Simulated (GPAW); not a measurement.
# Energy-loss spectra of MgTe at finite momentum

What would EELS show for MgTe at finite q?

Method: DFT, PBE, plane-wave PAW (GPAW data sets), scalar-relativistic, RPA, finite momentum transfer, in GPAW 26.7.0.

### Step 1. Starting point

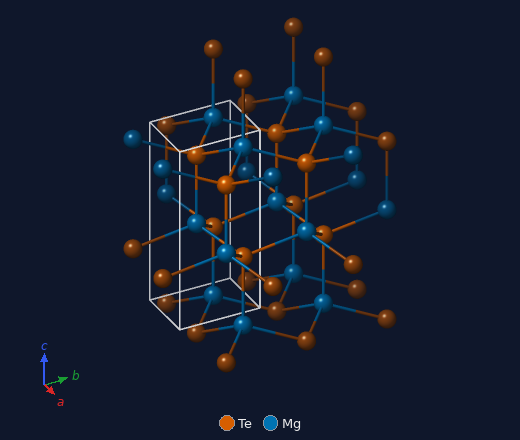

The starting structure, seen slightly off an axis (tellurium orange, magnesium blue). 2×2×1 cells are drawn. Some periodic images of atoms are drawn too.

Structure file:

```cif
data_structure
_symmetry_space_group_name_H-M 'P 1'
_symmetry_Int_Tables_number 1
_cell_length_a 4.5200
_cell_length_b 4.5200
_cell_length_c 7.3300
_cell_angle_alpha 90.000
_cell_angle_beta 90.000
_cell_angle_gamma 120.000
_cell_volume 129.69
loop_
_atom_site_label
_atom_site_type_symbol
_atom_site_fract_x
_atom_site_fract_y
_atom_site_fract_z
_atom_site_occupancy
Te1 Te 0.66667 0.33333 0.88500 1
Te2 Te 0.33333 0.66667 0.38500 1
Mg3 Mg 0.66667 0.33333 0.50000 1
Mg4 Mg 0.33333 0.66667 0.00000 1
```

### Step 2. Ground state

First the ground state: is it a metal or has it a gap?

This step: DFT, PBE, plane-wave PAW (GPAW data sets), scalar-relativistic, ground state (GPAW 26.7.0).

gs.py

```python
from ase import Atoms
from ase.dft.bandgap import bandgap
from gpaw import GPAW, PW, FermiDirac

atoms = Atoms(['Te', 'Te', 'Mg', 'Mg'],
              cell=[[4.519999999997, 0.000000000000, 0.000000000000],
                    [-2.259999999998, 3.914434825103, 0.000000000000],
                    [0.000000000000, 0.000000000000, 7.330000000000]],
              scaled_positions=[[0.666666666667, 0.333333333333, 0.885000000000],
                                [0.333333333333, 0.666666666667, 0.385000000000],
                                [0.666666666667, 0.333333333333, 0.500000000000],
                                [0.333333333333, 0.666666666667, 0.000000000000]],
              pbc=[True, True, True])
atoms.calc = GPAW(mode=PW(500), xc='PBE', kpts={'size': (6, 6, 3), 'gamma': True},
                  occupations=FermiDirac(0.05), maxiter=150, txt='gs.txt')
print('energy (eV)', atoms.get_potential_energy())
print('Fermi level (eV)', atoms.calc.get_fermi_level())
print('valence electrons', atoms.calc.get_number_of_electrons())
print('gap (eV)', bandgap(atoms.calc, output=None)[0])
print('direct gap (eV)', bandgap(atoms.calc, direct=True, output=None)[0])
atoms.calc.write('gs.gpw')
```

Launch:

```console
OMP_NUM_THREADS=1 python gs.py
```

Numbers of over 12 decimals in the logs are rounded to 6 here.

The program printed:

```text
__  _  _
 | _ |_)|_||  |
 |__||  | ||/\| - 26.7.0

Versions:
  Python: 3.12.14
  ASE:    3.29.0
  Numpy:  2.5.5
  Scipy:  1.18.1
  Libxc:  7.0.0

Input parameters:
  mode=PW(ecut=500.0),
  kpts=MonkhorstPack(size=(6, 6, 3), gamma=True),
  maxiter=150,
  occupations=Occupations(name='fermi-dirac', width=0.05, fixmagmom=False),
  xc=XC(name='PBE')

Diagonalizing LCAO Hamiltonian
Converting LCAO to pw mode

            Te
[...]
|          8 |        -7.937 |     2.000 |
|          9 |        -7.279 |     2.000 |
[...]
|         22 |         8.683 |     0.000 |
|         23 |         9.732 |     0.000 |

Gap: 2.573 eV
Transition (v -> c):
  (s=0, k=0, n=15, [0.00, 0.00, 0.00]) -> (s=0, k=0, n=16, [0.00, 0.00, 0.00])
No difference between direct/indirect transitions

--- standard output ---
energy (eV) -13.087571
Fermi level (eV) 3.483425
valence electrons 32.0
gap (eV) 2.573084
direct gap (eV) 2.573084
[key lines of the parts left out:]
Converged in 9 steps
Free energy:     -13.087571
dipole moment: (-0.000064, -0.000111, -4.149761)  # |e|*Ang
```

It took 22 s on 1 thread of Arm Neoverse V1, shared host; peak memory 0.19 GiB.

Read-outs, printed or worked out from the files:

| Quantity | Value |
| --- | --- |
| energy | -13.09 eV |
| Fermi energy | 3.483 eV |
| gap on the k-mesh | 2.573 eV |
| direct gap on the mesh | 2.573 eV |
| electrons | 32 |

There is a gap, 2.57 eV on this mesh (points off the mesh can give less).

### Step 3. Bands for the response

At the fixed density, many empty bands are solved on the mesh of the response, since the spectrum sums over them.

This step: DFT, PBE, plane-wave PAW (GPAW data sets), scalar-relativistic, bands at fixed density (GPAW 26.7.0).

nscf.py

```python
from ase.dft.bandgap import bandgap
from gpaw import GPAW, FermiDirac

calc = GPAW('gs.gpw').fixed_density(kpts={'size': (8, 8, 5), 'gamma': True}, nbands=82, convergence={'bands': 76},
                                    occupations=FermiDirac(0.001), txt='nscf.txt')
print('gap (eV)', bandgap(calc, output=None)[0])
print('direct gap (eV)', bandgap(calc, direct=True, output=None)[0])
print('top band over the Fermi level (eV)', min(calc.get_eigenvalues(kpt=k)[75] for k in range(len(calc.get_ibz_k_points()))) - calc.get_fermi_level())
calc.write('full.gpw', mode='all')
```

Launch:

```console
OMP_NUM_THREADS=1 python nscf.py
```

The program printed:

```text
Diagonalizing LCAO Hamiltonian
Converting LCAO to pw mode
convergence criteria:
- Maximum integral of absolute [eigenst]ate change: 4e-08 eV^2 / valence electron
maximum number of iterations: 150

SCF iterations
|iter     |      energy | eigst |  dens |
|iter:   1||             | +3.82 |       |
|iter:   2||             | +2.67 |       |
|iter:   3||             | +1.83 |       |
[...]
|iter:  22||             | -6.94 |       |
|iter:  23||             | -7.28 |       |
|iter:  24||             | -7.58c|       |
SCF steps: 24
  __  _  _
 | _ |_)|_||  |
 |__||  | ||/\| - 26.7.0

Versions:
  Python: 3.12.14
  ASE:    3.29.0
  Numpy:  2.5.5
  Scipy:  1.18.1
  Libxc:  7.0.0

Input parameters:
  mode=PW(ecut=500.0),
  convergence={'bands': 76},
  gpts=array([24, 24, 40]),
  kpts=MonkhorstPack(size=(8, 8, 5), gamma=True),
  maxiter=150,
  nbands=82,
  occupations=Occupations(name='fermi-dirac', width=0.001, fixmagmom=False),
  parallel={},
  xc=XC(name='PBE')

--- standard output ---
gap (eV) 2.573084
direct gap (eV) 2.573084
top band over the Fermi level (eV) 28.624532
```

Run time: 7.2 min. Hardware: 1 thread; peak memory 0.38 GiB.

### Step 4. Loss at finite momentum

At finite momentum transfer the loss function −Im 1/ε shows plasmons and single-particle transitions.

This step: DFT, PBE, plane-wave PAW (GPAW data sets), scalar-relativistic, RPA, finite momentum transfer (GPAW 26.7.0).

eels.py

```python
import numpy as np
from gpaw.response.df import DielectricFunction

df = DielectricFunction('full.gpw', frequencies={'type': 'nonlinear', 'domega0': 0.03, 'omega2': 8},
                        ecut=60,
                        eta=0.1,
                        nbands=76,
                        txt='df.txt')
for i, q_c in enumerate([[0.1250000000, 0.0000000000, 0.0000000000], [0.2500000000, 0.0000000000, 0.0000000000], [0.5000000000, 0.0000000000, 0.0000000000]]):
    df.get_eels_spectrum(xc='RPA', q_c=np.array(q_c), filename=f'eels_{i}.csv')
```

Launch:

```console
OMP_NUM_THREADS=1 python eels.py
```

The program printed:

```text
Using integrator: PointIntegrator
NonLinearFrequencyDescriptor(from 0.000 to 106.549 eV, 546 points)
Nonperiodic BCs:  [False False False]
Using integrator: PointIntegrator
NonLinearFrequencyDescriptor(from 0.000 to 106.549 eV, 546 points)
Nonperiodic BCs:  [False False False]

Calculating chi0 body with:
    Ground state adapter containing:
    Number of spins: 1
    Number of kpoints: 320
    Number of irreducible kpoints: 40
    Number of completely occupied states: 16
    Number of partially occupied states: 16

    Linear response parametrization:
    q_c: [0.125, 0.0, 0.0]
    Number of frequency points: 546
    Planewave cutoff: 60.0
    Number of bands: 76
    Number of planewaves: 137
    Broadening (eta): 0.1

Integrating chi0 body.

Symmetries of q_c:
    Direct symmetries (Uq -> q): 2
    Indirect symmetries (TUq -> q): 0
In total 2 allowed symmetries.

180 groups of equivalent kpoints. 43.75% reduction.

Integral kind: spectral function
```

Wall time 3.7 min (1 thread); peak memory 0.71 GiB.

Read-outs, printed or worked out from the files:

| Item | Value |
| --- | --- |
| centre of weight of the strongest loss peak in the window | 13.66 eV |

The loss function −Im 1/ε(q,E) has structure finer than the step of the table below, so its rows give means over 2 eV, whole bins alone (the curve runs from 0 to 28.5 eV). Peaks (eV: height): q = 0.20 Å⁻¹ 13.6: 2.34, 15.5: 1.69; q = 0.40 Å⁻¹ 12.6: 1.70, 14.3: 1.66; q = 0.80 Å⁻¹ 11.6: 0.811, 16.9: 1.42.

The momentum lies along (0.87, 0.50, 0.00); shown as far as the bands summed reach, 29 eV. Table of loss function −Im 1/ε(q,E) by energy loss; means over each step:

```csv
energy loss (eV),q = 0.20 Å⁻¹,q = 0.40 Å⁻¹,q = 0.80 Å⁻¹
2,0.00288,0.00246,0.00197
4,0.0399,0.0337,0.0296
6,0.159,0.135,0.109
8,0.258,0.258,0.234
10,0.516,0.473,0.427
12,1.55,1.38,0.708
14,1.82,1.56,0.890
16,1.40,1.43,1.27
18,0.938,1.07,1.28
20,0.675,0.771,1.08
22,0.521,0.523,0.628
24,0.345,0.323,0.364
26,0.163,0.165,0.210
```

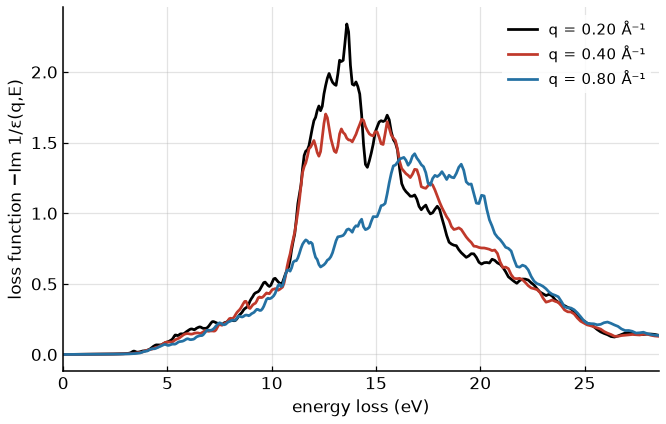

Loss function −Im 1/ε(q,E) against energy loss.

### Step 5. Outcome

```
centre of weight of the strongest loss peak in the window (loss at finite momentum, q = 0.20 per Å) : 13.7 eV
```

In words: At q = 0.20 Å⁻¹ the loss function has distinct maxima near 13.6 eV and 15.5 eV. Heights and fine structure depend on the k-mesh and the broadening typed. Spin-orbit coupling is left out although heavy atoms are present. The window ends at 29 eV, and stronger loss can lie above it. Excitons are missing, and the PBE gap sets the onset of loss too low as a rule.

[Machine, clock and banner lines and Python warnings are left out of the logs.]

[Logs are printed without paths, hosts, clocks, repeated set-up lines and the standing remarks that a program may print on its own settings, such as how far it seeks lower states.]

[Hosts, paths, dates, database ids (printed as entryN), source tags and the programs' standing remarks are cut or masked in the printed files.]
